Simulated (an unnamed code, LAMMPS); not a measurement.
# Liquid (K,Li)2CO3 at 900 K (96 atoms): cost and accuracy of settings

Aim: see how far forces, energy, pressure and gap of liquid (K,Li)2CO3 at 900 K (96 atoms) move when the settings change, and what each change costs. A setting counts as converged where the r.m.s. difference of forces stays under 1 % of the r.m.s. force.

Main program and level: unnamed code; Kohn-Sham DFT, PBE, PAW (set soft_2), plane waves.

### 1. The starting structure

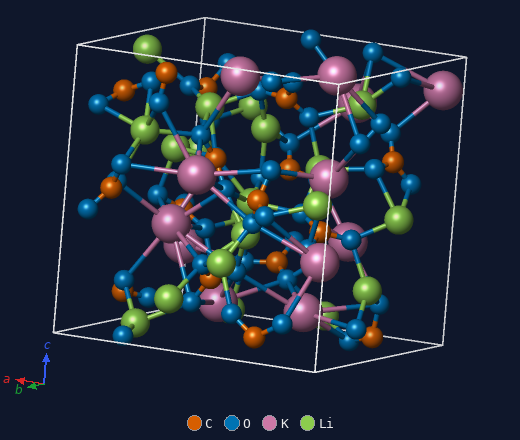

Start, viewed from a free direction; carbon orange, oxygen blue, potassium pink, lithium green. Some periodic images of atoms are drawn too.

The cell holds 96 atoms: 16 C, 48 O, 12 K and 20 Li. Its edges and angles: a = 11.031 Å, b = 11.031 Å, c = 11.031 Å, α = 90.0°, β = 90.0°, γ = 90.0°. 12 K+, 20 Li+, 16 CO3 2- placed at random, at 1.94 g/cm³; overlaps pushed apart, then 10 ps at 1300 K with harmonic planar carbonate ions with charges +1 on C and -1 on O; Joung-Cheatham ions (J. Phys. Chem. B 112, 9020 (2008)); charges of ions scaled by 0.8. Snapshot after 20 ps at 900 K and fixed volume.

Before any run, some limits are plain. The network of bonds at the start is that of the classical potential that made the cell, and needn't be the one that DFT or experiment would give. Only the Γ point is sampled, in a cell whose shortest periodic width is 11 Å.

### 2. The classical run that made the cell

A classical potential makes the cell.

This step: classical MD, harmonic planar carbonate ions with charges +1 on C and -1 on O; Joung-Cheatham ions (J. Phys. Chem. B 112, 9020 (2008)); charges of ions scaled by 0.8 (LAMMPS 22 Jul 2025 - Update 4).

The input, in.lmp:

```
# liquid (K,Li)2CO3
units real
atom_style full
boundary p p p
bond_style harmonic
angle_style harmonic
dihedral_style opls
improper_style harmonic
special_bonds lj 0 0 0.5 coul 0 0 0.75
read_data data.lmp
neigh_modify delay 0 every 1 check yes one 4000
comm_modify cutoff 12.0
timestep 0.5
thermo_style custom step time temp pe press density
thermo_modify norm yes
# push overlapping molecules apart
pair_style soft 2.6
pair_coeff * * 0.0
variable a equal ramp(1,60)
fix ad all adapt 1 pair soft a * * v_a
velocity all create 1300 758277 mom yes dist gaussian
fix lim all nve/limit 0.03
fix lan all langevin 1300 1300 50 758278 zero yes
thermo 1000
run 3000 post no
unfix ad
pair_style lj/cut/coul/long 9.0
pair_modify mix arithmetic tail yes
pair_coeff 1 1 0.0860 3.4000   # C
pair_coeff 2 2 0.1553 3.1660   # O
pair_coeff 3 3 0.4297 2.8384   # K
pair_coeff 4 4 0.3367 1.4094   # Li
kspace_style pppm 1.0e-4
thermo 100
# [... 16 lines left out ...]
compute msd all msd com yes
thermo 5000
fix md all nvt temp 900 900 100
run 20000 post no
print "== T900: mean square displacement over the hold $(c_msd[4]:%.2f) A^2"
unfix md
uncompute msd
write_dump all custom T900.dump id type xs ys zs modify sort id
```

Command:

```console
> lmp -in in.lmp -log none -nocite
```

Numbers of over 12 decimals in the logs are rounded to 6 here.

Output:

```text
LAMMPS (22 Jul 2025 - Update 4)
Reading data file ...
  orthogonal box = (0 0 0) to (11.03082 11.03082 11.03082)
  96 atoms
  orthogonal box = (0 0 0) to (11.03082 11.03082 11.03082)
  48 bonds
  48 angles
  16 impropers
   Step          Time           Temp          PotEng         Press         Density
         0   0              1300           0.11261519     14362.476      1.9399991
      1000   500            1174.8495      3.1683514      30878.794      1.9399991
      2000   1000           1557.3853      2.4835484      64367.914      1.9399991
      3000   1500           1339.2473      2.3863505      55680.804      1.9399991
PPPM initialization ...
  G vector (1/distance) = 0.31446613
  grid = 8 8 8
  estimated relative force accuracy = 5.3590558e-05
   Step          Time           Temp          PotEng         Press         Density
      3000   1500           1339.2473     -13.028739      122579.76      1.9399991
      3100   1550           1339.2473     -58.259149      5127.5432      1.9399991
      3174   1587           1339.2473     -58.635979      2263.065       1.9399991
Minimization stats:
  Stopping criterion = energy tolerance
  Energy initial, next-to-last, final =
     -13.0287392340108  -58.6354501577107  -58.6359794986427
  Force two-norm initial, final = 1408.1324 9.7523137
  Iterations, force evaluations = 174 313
   Step          Time           Temp          PotEng         Press         Density
         0   0              1300          -58.635979      1884.5553      1.9399991
      1000   500            1359.4972     -55.149882     -12660.66       1.9399991
      2000   1000           1450.9251     -54.977801      2418.2279      1.9399991
   Step          Time           Temp          PotEng         Press         Density
      2000   1000           1450.9251     -54.977801      2418.2279      1.9399991
      2500   1500           1358.4088     -54.940708      4568.6481      1.9399991
[... 4 lines left out ...]
   Step          Time           Temp          PotEng         Press         Density
[... 4 lines left out ...]
   Step          Time           Temp          PotEng         Press         Density
[... 2 lines left out ...]
     25000   24000          875.85044     -55.655208      15095.342      1.9399991
     30000   29000          954.50509     -55.789951      17822.251      1.9399991
     35000   34000          933.88831     -55.943027      8356.0151      1.9399991
     37000   36000          969.01362     -56.398167      7916.4169      1.9399991
== T900: mean square displacement over the hold 13.62 A^2
```

The input also reads data.lmp (atoms, bonds and types; not printed here).

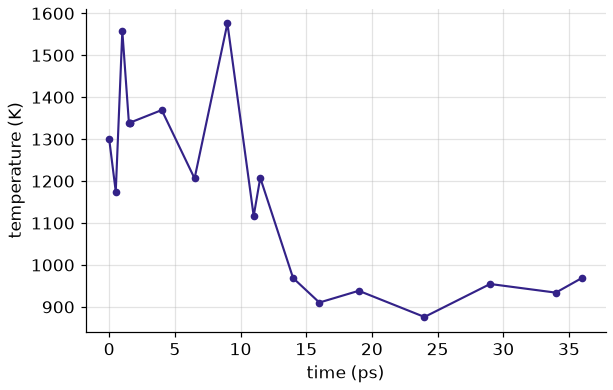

Temperature, plotted against time.

### 3. Plane-wave single point

The first run fixes the reference, at a cutoff of 420 eV.

The input, input.yaml:

```yaml
crystal:
  lattice:
    - [11.03082, 0.0, 0.0]
    - [0.0, 11.03082, 0.0]
    - [0.0, 0.0, 11.03082]
  atoms:
    - { symbol: C, position: [0.61675, 0.63059, 0.62191] }
    - { symbol: O, position: [0.66389, 0.53052, 0.61129] }
    - { symbol: O, position: [0.55863, 0.65839, 0.52445] }
    - { symbol: O, position: [0.64813, 0.69836, 0.70633] }
    - { symbol: C, position: [0.5764, 0.16003, 0.22386] }
    - { symbol: O, position: [0.69054, 0.17775, 0.212] }
    - { symbol: O, position: [0.50008, 0.22794, 0.18016] }
    - { symbol: O, position: [0.55788, 0.07411, 0.29053] }
    - { symbol: C, position: [0.45061, 0.4563, 0.83881] }
    - { symbol: O, position: [0.56772, 0.4282, 0.84699] }
    - { symbol: O, position: [0.38983, 0.39007, 0.77386] }
    - { symbol: O, position: [0.39778, 0.52728, 0.90737] }
    - { symbol: C, position: [0.83282, 0.29481, 0.80581] }
    - { symbol: O, position: [0.79784, 0.214, 0.88892] }
    - { symbol: O, position: [0.84347, 0.40617, 0.82305] }
    - { symbol: O, position: [0.82515, 0.26166, 0.69236] }
    - { symbol: C, position: [0.95136, 0.578, 0.11166] }
    - { symbol: O, position: [0.89735, 0.48305, 0.08795] }
    - { symbol: O, position: [0.90247, 0.67752, 0.16589] }
    - { symbol: O, position: [0.06228, 0.56747, 0.10028] }
    - { symbol: C, position: [0.12552, 0.2515, 0.64187] }
    - { symbol: O, position: [0.08062, 0.18798, 0.56479] }
    - { symbol: O, position: [0.14436, 0.3552, 0.62501] }
    - { symbol: O, position: [0.16862, 0.19947, 0.73143] }
    - { symbol: C, position: [0.94925, 0.70326, 0.82066] }
    - { symbol: O, position: [0.84488, 0.71072, 0.86533] }
    - { symbol: O, position: [0.01489, 0.60789, 0.82428] }
    - { symbol: O, position: [0.99655, 0.79847, 0.77443] }
    - { symbol: C, position: [0.84123, 0.38855, 0.39293] }
    - { symbol: O, position: [0.73665, 0.41595, 0.34306] }
    - { symbol: O, position: [0.90018, 0.47038, 0.44279] }
    - { symbol: O, position: [0.88177, 0.28841, 0.39657] }
    - { symbol: C, position: [0.53791, 0.20149, 0.55448] }
    - { symbol: O, position: [0.57535, 0.13811, 0.63465] }
    - { symbol: O, position: [0.42905, 0.19448, 0.53461] }
    - { symbol: O, position: [0.59683, 0.299, 0.52679] }
    - { symbol: C, position: [0.55654, 0.71857, 0.22418] }
    - { symbol: O, position: [0.50829, 0.62296, 0.24456] }
    - { symbol: O, position: [0.62519, 0.71452, 0.13135] }
    - { symbol: O, position: [0.54613, 0.8167, 0.28229] }
    - { symbol: C, position: [0.14292, 0.26567, 0.03324] }
    - { symbol: O, position: [0.1218, 0.27515, 0.15081] }
    - { symbol: O, position: [0.08917, 0.32049, 0.94737] }
    - { symbol: O, position: [0.24522, 0.23107, 0.00307] }
    - { symbol: C, position: [0.25307, 0.51599, 0.40633] }
    - { symbol: O, position: [0.16868, 0.44202, 0.38383] }
    - { symbol: O, position: [0.35051, 0.46796, 0.45247] }
    - { symbol: O, position: [0.2493, 0.61086, 0.35602] }
    - { symbol: C, position: [0.67258, 0.9612, 0.94403] }
    - { symbol: O, position: [0.76512, 0.9393, 0.01585] }
    - { symbol: O, position: [0.69322, 0.9575, 0.83663] }
    - { symbol: O, position: [0.58366, 0.02001, 0.98208] }
    - { symbol: C, position: [0.85856, 0.93312, 0.51673] }
    - { symbol: O, position: [0.91051, 0.99523, 0.4415] }
    - { symbol: O, position: [0.80519, 0.97955, 0.61014] }
    - { symbol: O, position: [0.89238, 0.82354, 0.52513] }
    - { symbol: C, position: [0.30761, 0.91786, 0.54638] }
    - { symbol: O, position: [0.28601, 0.88044, 0.65044] }
    - { symbol: O, position: [0.24152, 0.99284, 0.50741] }
    - { symbol: O, position: [0.34954, 0.85646, 0.45488] }
    - { symbol: C, position: [0.25159, 0.97518, 0.08452] }
    - { symbol: O, position: [0.3474, 0.97035, 0.15274] }
    - { symbol: O, position: [0.26873, 0.97053, 0.96944] }
    - { symbol: O, position: [0.14751, 0.98045, 0.1448] }
    - { symbol: K, position: [0.65916, 0.42667, 0.09849] }
    - { symbol: K, position: [0.0419, 0.0757, 0.88574] }
    - { symbol: K, position: [0.5531, 0.90355, 0.60031] }
    - { symbol: K, position: [0.36421, 0.07122, 0.79662] }
    - { symbol: K, position: [0.75398, 0.6519, 0.37938] }
    - { symbol: K, position: [0.49181, 0.752, 0.93744] }
    - { symbol: K, position: [0.16048, 0.67748, 0.61878] }
    - { symbol: K, position: [0.96813, 0.09309, 0.22692] }
    - { symbol: K, position: [0.3235, 0.45034, 0.11179] }
    - { symbol: K, position: [0.27824, 0.23549, 0.3424] }
    - { symbol: K, position: [0.1102, 0.79972, 0.34687] }
    - { symbol: K, position: [0.10799, 0.79119, 0.99492] }
    - { symbol: Li, position: [0.84514, 0.4755, 0.61442] }
    - { symbol: Li, position: [0.06445, 0.95256, 0.56525] }
    [... 12 atom lines left out ...]
    - { symbol: Li, position: [0.80846, 0.75808, 0.03797] }
    - { symbol: Li, position: [0.91105, 0.1483, 0.5676] }
    - { symbol: Li, position: [0.65918, 0.26657, 0.37394] }
    - { symbol: Li, position: [0.59345, 0.96107, 0.17006] }
    - { symbol: Li, position: [0.70382, 0.52792, 0.78071] }
    - { symbol: Li, position: [0.54277, 0.47428, 0.46535] }
kpoints:
  mp_grid: { grid: [1, 1, 1] }
hamiltonian:
  xc: pbe
scf:
  occupations: { method: fixed }
output:
  forces: true
  stress: true
  populations: true
  dos:
    method: { smearing: { sigma: 0.1 } }
    de: 0.1
    projected: { site_lists: { C: [C], K: [K], Li: [Li], O: [O] } }
  eigenvalues: true
  write_density: true
  write_potential: true
  volumetric_format: npy
```

Command:

```console
> dft run input.yaml --threads 4 --pin off --max-ram 8192MiB --backend cpu --events-out ev --progress --plain --runs-dir out
```

Output:

```text
Engine: dft, aarch64-unknown-linux-gnu
Pseudopotentials: kind: paw
Pseudopotential: C, paw, valence charge 4, recommended cutoff 420 eV (normal), C.paw
Pseudopotential: O, paw, valence charge 6, recommended cutoff 420 eV (normal), O.paw
Pseudopotential: K, paw, valence charge 9, recommended cutoff 420 eV (normal), K.paw
Pseudopotential: Li, paw, valence charge 3, recommended cutoff 420 eV (normal), Li.paw
[... 5 lines on functional and potentials left out ...]
Crystal: 96 atoms, lattice volume = 1342.219 Å³
Basis set: ecut = 420 eV, 26145 PW (Γ), exchange–correlation on 150×150×150 points (8 copies of the dense FFT grid, shifted against one another)
Bands: 356, of which v1, the nominal top of the filled ones, is band 260 counted from 1 (259 counted from 0)
Symmetry: 1 space group operations
Space group: P1 (ITA 1), of the structure as read, at distance tolerance 1.1e-4 Å
k-points: 1
[... 9 lines on functional and potentials left out ...]
Initial density: superposition of atomic densities (neutral atoms: chi_scale 0, normalization atom), corrected by the library's trained network
Initial wavefunctions: pseudopotential atomic-orbital guess
Functional: x = pbe(κ = 0.804, μ = 0.219515), c = pbe(β = 0.066725)
SCF iter   1: F=—  HF=-53836.178618 eV  |F-HF|=—  |Δ(HF+E_count)|=         —  Δρ=2.73e-3  dr2=1.34e-1  ethr=1.77e-3  ⟨swp⟩=5.0  Hψ=1245  notcnv=0  defer=94
preconditioner: auto → Resta (q_TF=auto, 2.329 Å⁻¹)  ε∞=2.9  [insulator: Δε(μ)=2.789 eV  Ē_g=15.799 eV  n_scr=256 (ndim 8)  ℏωp=21.6 eV  f_vac=0.189  ε∞_Penn≈2.9]
SCF iter   2: F=—  HF=-53836.164735 eV  |F-HF|=—  |Δ(HF+E_count)|=   1.39e-2  Δρ=1.33e-3  dr2=2.77e-2  ethr=2.58e-5  ⟨swp⟩=3.0  Hψ=636  notcnv=0  defer=94
SCF iter   3: F=—  HF=-53836.171273 eV  |F-HF|=—  |Δ(HF+E_count)|=   6.54e-3  Δρ=5.84e-4  dr2=8.99e-3  ethr=5.32e-6  ⟨swp⟩=3.0  Hψ=490  notcnv=0  defer=94
SCF iter   4: F=—  HF=-53836.172133 eV  |F-HF|=—  |Δ(HF+E_count)|=   8.60e-4  Δρ=2.59e-4  dr2=1.21e-3  ethr=1.73e-6  ⟨swp⟩=3.0  Hψ=457  notcnv=0  defer=94
SCF iter   5: F=—  HF=-53836.172125 eV  |F-HF|=—  |Δ(HF+E_count)|=   7.58e-6  Δρ=1.33e-4  dr2=2.09e-4  ethr=2.32e-7  ⟨swp⟩=2.0  Hψ=487  notcnv=0  defer=94
SCF iter   6: F=—  HF=-53836.172171 eV  |F-HF|=—  |Δ(HF+E_count)|=   4.55e-5  Δρ=4.61e-5  dr2=2.46e-5  ethr=4.02e-8  ⟨swp⟩=2.0  Hψ=490  notcnv=0  defer=94
SCF iter   7: F=—  HF=-53836.169815 eV  |F-HF|=—  |Δ(HF+E_count)|=   2.36e-3  Δρ=1.71e-5  dr2=3.50e-6  ethr=4.73e-9  ⟨swp⟩=2.0  Hψ=616  notcnv=0  defer=93
SCF iter   8: F=—  HF=-53836.169817 eV  |F-HF|=—  |Δ(HF+E_count)|=   1.08e-6  Δρ=8.02e-6  dr2=7.82e-7  ethr=6.74e-10  ⟨swp⟩=2.0  Hψ=489  notcnv=0  defer=94
SCF iter   9: F=-53836.169817 eV  HF=-53836.169817 eV  |F-HF|=4.66e-8  |Δ(HF+E_count)|=   3.55e-7  Δρ=2.22e-6  dr2=7.37e-8  ethr=1.92e-11  ⟨swp⟩=18.0  Hψ=3425  notcnv=0
SCF 1 converged in 9 iterations: F = -53836.169817 eV  dr2 = 7.37e-8
  greatest PAW one-centre occupation: 1.000 electrons in one spin orbital (limit 2), on the Li atom at site 92 (counted from 0), in its partial waves of l = 0
SCF converged after 9 iterations
Free energy (F): -53836.169817 eV
Harris-Foulkes:  -53836.169817 eV  (|F-HF|=4.66e-8)
Internal energy: -53836.169817 eV  (E = F + TS)
E sigma→0 (E₀):  -53836.169817 eV
Fermi energy:    3.227013 eV
--- Per-component energies (eV) ---
  E_band       = -5049.020845
  E_kinetic    = 13488.482436
  E_local      = -39435.987911  (includes V_loc(G=0)·N_el)
  E_nonlocal   = 2258.006231
  E_hartree    = 14424.884022
  E_xc         = -6164.043592
  E_vxc        = -7746.203531  (∫ρ·V_xc dr)
  E_paw        = -19012.628422  (= ΣΔE_a)
  E_vpaw       = -2463.209376  (= ΣTr[D̂ρ^β])
  E_aug_tail   = 0.120772  (compensation charges beyond the density's cutoff)
  E_ewald      = -19395.003352
  E_smearing   = -0.000000  (= −TS)
  E_closure    = 0.000000  (closes the sum)
  Σ components = -53836.169817   (vs F -53836.169817, Δ=0.00e0)
--- Forces (eV/Å), atoms counted from 1 ---
  atom   1  C     -0.42085554     2.15462890    -3.23257310
  atom   2  O      3.02761725    -6.27805359     0.89373157
  atom   3  O     -2.04995155     1.83147907    -0.39958015
  atom   4  O     -0.49783967     2.23158202     2.36812220
  atom   5  C      3.18587735     0.72187699    -0.19462705
  atom   6  O      3.06930297     1.65549857    -2.29534155
  atom   7  O     -3.67709348     2.57007522    -2.26266570
  atom   8  O     -3.49800728    -4.90471994     3.58533277
  atom   9  C      3.28509916    -0.96306849     1.98948373
  atom  10  O      0.36899634     1.14866978    -0.16338333
  atom  11  O     -2.91955129    -3.20549337    -4.51686871
  atom  12  O     -0.61851700     3.09312919     2.15791325
  atom  13  C     -2.64331099    -1.29633626    -0.66065684
  atom  14  O      1.14935220     0.33715828    -0.32367187
[...]
atom  95  Li     0.09237277     0.02153645     1.01100252
  atom  96  Li     0.11693005    -0.00227970     0.11278163
  max |Σ_I F_I| component: 1.01e-4 eV/Å
--- Stress (GPa, compression-positive) ---
        6.757929      -0.385109       0.905882
       -0.385107      10.579699      -1.110212
        0.905882      -1.110210       5.675441
  P = ⅓ Tr σ = 7.6710 GPa (76.710 kbar)
--- Band table (eV) ---
  k-point 0: bands = ["-43.5528", "-42.6002", "-42.5947", "-42.2587", [... 340 levels ...], "11.5510", "11.5673", "11.6282", "11.6980", "11.7277", "11.7487", "11.8355", "11.8669", "11.9150", "11.9381", "11.9765", "12.0178"]
--- Löwdin populations: 96 sites ---
  site symbol       q [e]
     0      C      3.3366
     1      O      6.6571
     2      O      6.6744
[...]
95     Li      2.2326
  spilling = 0.009392 (of n_electrons = 520.000000)
```

The job ended after 23 s (4 threads of Arm Neoverse V1, shared host; peak memory 1.6 GiB).

Reading the cycles: dr2 is the Hartree energy of the density residual (eV), the measure of convergence; HF is the Harris–Foulkes estimate of the energy, which meets the free energy F at convergence.

The run gave:

```yaml
free_energy: -53836.1698 eV
free_energy_per_atom: -560.7934 eV/atom
scf_cycles: 9
pressure: 7.671 GPa
r_m_s_force_component: 2.284 eV/Å
longest_force: 10.5 eV/Å
fermi_energy: 3.227 eV
spacing_of_highest_filled_and_lowest_empty_level: 2.582 eV
spilling_of_the_projection: 0.009392
```

The r.m.s. force component of 2.3 eV/Å and the pressure of 7.7 GPa set the scale for the differences below.

(Continued in part 2 of 3.)

[Logs are printed without paths, hosts, clocks, repeated set-up lines and the standing remarks that a program may print on its own settings, such as how far it seeks lower states.]

[Hosts, paths, dates, database ids (printed as entryN), source tags and the programs' standing remarks are cut or masked in the printed files.]
